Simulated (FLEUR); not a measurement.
## A series of single points on Bi

System: Bi (I4/mcm, 4 atoms in the cell).
Method: Kohn-Sham DFT of a periodic cell, LDA, all-electron, no spin polarisation (FLEUR MaX-R8.1 (later development tree)).

The 5 runs differ only in the geometry, by an even scaling of the cell at fixed fractional positions. The structure derives from a Materials Project entry.

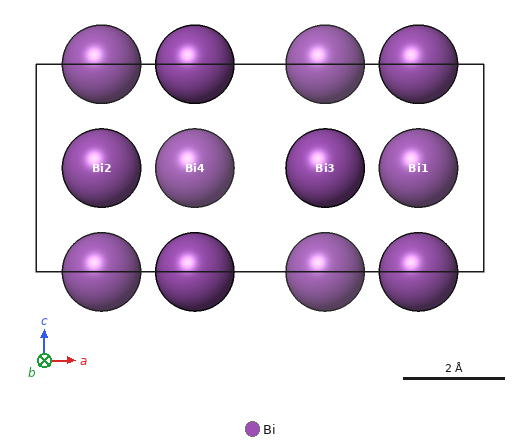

Figure 1. The structure of run 3 (spheres-only view of the cell 2 times as large as that of the calculation, set on its symmetry axes, along the b axis; atoms are numbered from 1 in the order of the input). An atom can appear more than once, as a periodic image.

## Input of run 3
```
<?xml version="1.0" encoding="UTF-8" standalone="no"?>
<fleurInput fleurInputVersion="0.39">
   <comment>
      Bi                                                                                                  
   </comment>
   <calculationSetup>
      <cutoffs Kmax="4.1" Gmax="12.7" GmaxXC="12.7" numbands="0"/>
      <scfLoop itmax="60" minDistance="0.00001" maxIterBroyd="15" imix="Anderson" alpha="0.05" precondParam="0.0" spinf="2.0" sdNocoIR="T"/>
      <coreElectrons ctail="T" frcor="F" kcrel="0" coretail_lmax="0"/>
      <xcFunctional name="vwn" relativisticCorrections="F"/>
      <magnetism jspins="1"/>
      <soc l_soc="F" theta="0.0" phi="0.0" spav="F"/>
      <expertModes spex="0" secvar="F"/>
      <geometryOptimization l_f="F" forcealpha="1.0" forcemix="BFGS" epsdisp="0.00001" epsforce="0.00001"/>
      <ldaU l_linMix="F" mixParam="0.05" spinf="1.0"/>
   </calculationSetup>
   <cell>
      <bzIntegration valenceElectrons="84.0" mode="hist" fermiSmearingEnergy="0.00183747">
         <kPointListSelection listName="default-1"/>
         <!-- k-points included here -->
         <xi:include xmlns:xi="http://www.w3.org/2001/XInclude" href="kpts.xml"> </xi:include>
      </bzIntegration>
      <!-- symmetry operations included here -->
      <xi:include xmlns:xi="http://www.w3.org/2001/XInclude" href="sym.xml"> </xi:include>
      <bulkLattice scale="1.0">
         <bravaisMatrix>
            <row-1>   -8.4088050434866002     8.4088050434866002     3.9034787542097469</row-1>
            <row-2>    8.4088050434866002    -8.4088050434866002     3.9034787542097469</row-2>
            <row-3>    8.4088050434866002     8.4088050434866002    -3.9034787542097469</row-3>
         </bravaisMatrix>
      </bulkLattice>
   </cell>
   <atomSpecies>
      <species name="Bismuth (Bi)" element="Bi" atomicNumber="83">
         <mtSphere radius="2.66" gridPoints="879" logIncrement="0.015"/>
         <atomicCutoffs lmax="10" lnonsphr="10"/>
         <electronConfig flipSpins="F">
            <coreConfig>(1s1/2) (2s1/2) (2p1/2) (2p3/2) (3s1/2) (3p1/2) (3p3/2) (4s1/2) (3d3/2) (3d5/2) (4p1/2) (4p3/2) (5s1/2) (4d3/2) (4d5/2) (4f5/2) (4f7/2)</coreConfig>
            <valenceConfig>(5p1/2) (5p3/2) (6s1/2) (5d3/2) (5d5/2) (6p1/2) (6p3/2)</valenceConfig>
            <stateOccupation state="(6p1/2)" spinUp="0.500000" spinDown="0.500000"/>
            <stateOccupation state="(6p3/2)" spinUp="1.000000" spinDown="1.000000"/>
         </electronConfig>
         <energyParameters s="6" p="6" d="5" f="5"/>
         <lo type="SCLO" l="1" n="5" eDeriv="0"/>
         <lo type="SCLO" l="1" n="5" eDeriv="1"/>
         <lo type="SCLO" l="0" n="6" eDeriv="2"/>
         <lo type="SCLO" l="2" n="5" eDeriv="2"/>
         <lo type="SCLO" l="3" n="5" eDeriv="2"/>
      </species>
   </atomSpecies>
   <atomGroups>
      <atomGroup species="Bismuth (Bi)">
         <relPos label="                   1">.1456555000 .3543445000 1.000/2.000</relPos>
         <relPos label="                   2">-.1456555000 -.3543445000 1.000/2.000</relPos>
         <relPos label="                   3">-.3543445000 .1456555000 -.2086890000</relPos>
         <relPos label="                   4">.3543445000 -.1456555000 .2086890000</relPos>
         <force calculate="T" relaxXYZ="TTT"/>
      </atomGroup>
   </atomGroups>
   <output dos="F" band="F" slice="F">
      <checks vchk="F" cdinf="F"/>
      <bandDOS minEnergy="-.5*Htr" maxEnergy="0.5*Htr" sigma="0.015" storeEVData="T"/>
      <vacuumDOS vacdos="F" integ="F" star="F" nstars="0" locx1="0.0" locy1="0.0" locx2="0.0" locy2="0.0" nstm="0" tworkf="0.0"/>
      <unfoldingBand unfoldBand="F" supercellX="1" supercellY="1" supercellZ="1"/>
      <plotting iplot="0" polar="F">
         <plot TwoD="T" vec1="  1.0  0.0  0.0" vec2="  0.0  1.0  0.0" vec3="  0.0  0.0  1.0" zero="  0.0  0.0  0.0" file="plot"/>
      </plotting>
      <chargeDensitySlicing numkpt="0" minEigenval="0.0" maxEigenval="0.0" nnne="0" pallst="F"/>
      <specialOutput eonly="F"/>
      <moessbauerParams electricFieldGradient="T" isomerShift="T" coreHyperfine="T" valenceHyperfine="T"/>
      <magneticCircularDichroism mcd="F" energyLo="-10.0" energyUp="0.0"/>
   </output>
  <!-- We include the file relax.xml here to enable relaxations (see documentation) -->
  <xi:include xmlns:xi="http://www.w3.org/2001/XInclude" href="relax.xml"> <xi:fallback/> </xi:include>
</fleurInput>
```

Lattice vectors (Å) and fractional positions of run 3:
```
  -4.449748    4.449748    2.065632
   4.449748   -4.449748    2.065632
   4.449748    4.449748   -2.065632
Bi  0.145656  0.354345  0.500000
Bi  0.854345  0.645656  0.500000
Bi  0.645656  0.145656  0.791311
Bi  0.354345  0.854345  0.208689
```

Run 2 has the same physical settings and fractional positions; its lattice vectors (Å) are:
```
  -4.389609    4.389609    2.037715
   4.389609   -4.389609    2.037715
   4.389609    4.389609   -2.037715
```

## Results, with one run withheld

```tsv
run	volume per atom (Å³)	free energy per atom, from the lowest run given (meV)
1	38.446	0.00
2	39.264	?
3	40.900	25.56
4	42.536	59.94
5	43.354	81.21
```

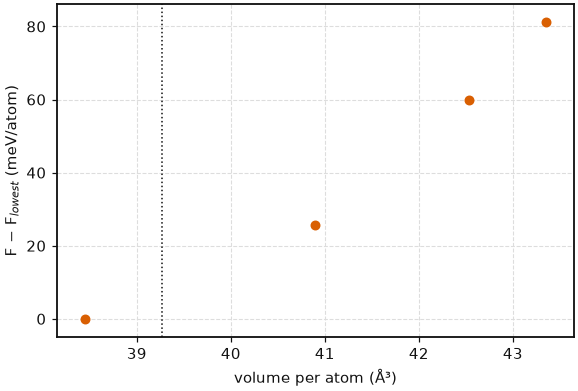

Figure 2. Free energy per atom of the runs given; the dotted line marks run 2.

What should run 2 give?

A quadratic polynomial in V^(−2/3) (the Birch–Murnaghan form), fitted to the 4 runs given, misses them by at most 0.04 meV per atom. With x = V^(−2/3) − 0.08378 Å⁻², it reads F = 31.658 − 13907 x + 1.4988e+06 x² (meV per atom). At run 2 it gives 4.56 meV per atom, and the run itself gives 4.49. The fit has no minimum inside this range.

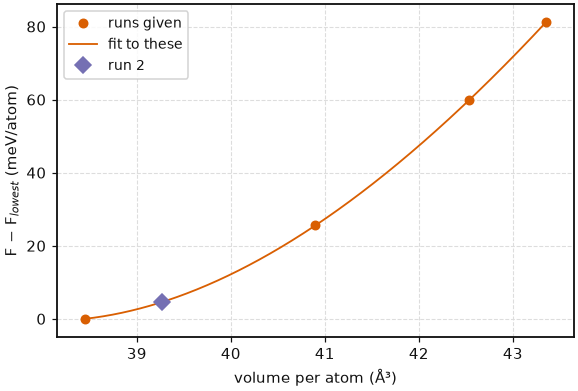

Figure 3. The fit and the withheld run.

## Output (run 2)
```
Welcome to FLEUR        (www.flapw.de)
      MaX-Release 8.1          (www.max-centre.eu)

 ========== k-point set info ==========
 Selected k-point list: default-1
 k-point list type: mesh
 7 x 7 x 7
 Number of k points: 40

 ------------Calculation Setup---------------------------
 Number of MPI-tasks      :            1
 Number of PE/node        :            1
 Number of OMP-threads    :            1
 Most efficient MPI parallelization for:
           1           2           4           5           8          10          20          40
 Additional eigenvalue parallelization possible
 Number of basis functions:         1389
 Approximate size of matrices (H+S) per k-point:         0.029 GB
 --------------------------------------------------------

 Iteration:     1   Distance:      10.97372204 me/bohr^3

 Iteration:     2   Distance:      10.33409376 me/bohr^3

 Iteration:     3   Distance:       3.15014520 me/bohr^3

 Iteration:     4   Distance:       0.52383770 me/bohr^3

 Iteration:     5   Distance:       0.43226990 me/bohr^3

 Iteration:     6   Distance:       0.11714121 me/bohr^3

 Iteration:     7   Distance:       0.02721092 me/bohr^3

 Iteration:     8   Distance:       0.01825039 me/bohr^3

 Iteration:     9   Distance:       0.00119766 me/bohr^3

 Iteration:    10   Distance:       0.00023900 me/bohr^3

 Iteration:    11   Distance:       0.00020342 me/bohr^3

 Iteration:    12   Distance:       0.00003751 me/bohr^3

 Iteration:    13   Distance:       0.00000492 me/bohr^3

 ********************************************************************
 Run finished successfully
 Stop message:
   all done
 ********************************************************************
```

Notes: Spin–orbit coupling is left out, which matters for Bi.

Wall-clock times with 4 atoms in the input: LDA equation of state (4 runs), 3.4 to 4.2 min each; LDA band structure, 4.1 min. They ran on one thread of AMD EPYC 9R45 (Zen 5). Launch command of the longest: `inpgen -f crystal.txt -profile fastHighL; fleur_MPI`. Each time covers all that its run computed. The hosts were shared with other jobs, which can slow a run.
